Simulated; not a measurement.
# Cl on the O site in HfO₂: how the atoms around it move

Cl on the O site in HfO₂, a crystal with space group P2₁/c: neutral, in a supercell of 96 atoms whose total spin moment was set to 1 μB. The atoms were relaxed with r²SCAN.

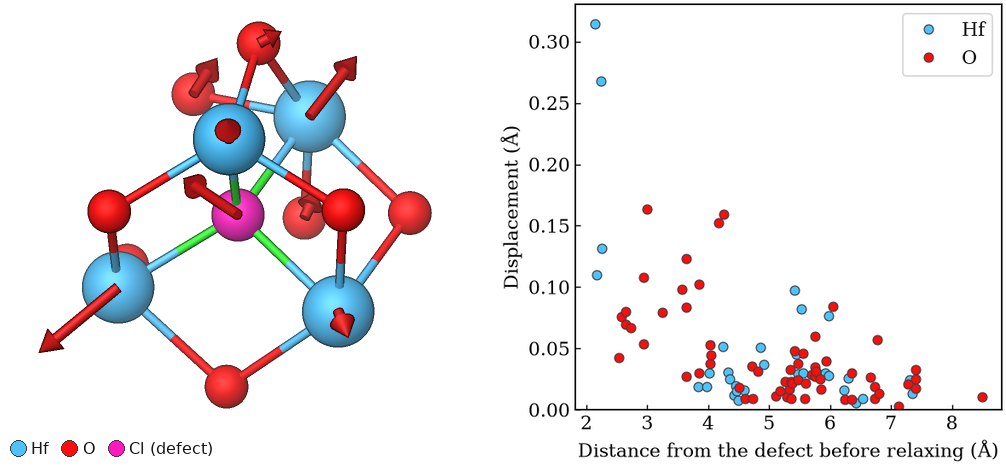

Left: the surroundings of the defect before relaxing, with arrows 5 times as long as the displacements. Right: how far each other atom moves.

The nearest neighbours of the Cl atom are four Hf. Their distance from it grows from 2.20 to 2.45 Å on average. Cl itself leaves the site's centre by 0.31 Å. The largest displacement of another atom is 0.31 Å; beyond 5.1 Å, half the shortest distance between a defect and its periodic image, no atom moves by more than 0.10 Å.

Measured cost: 20 s on 1 × NVIDIA GB200 (shared by up to 2 runs) with 32 threads of Arm Neoverse V2, shared host (relaxation of atoms, r2SCAN, spin-polarised, Hf32ClO63, 96 atoms, k-mesh 1×1×1, cutoff 500 eV).
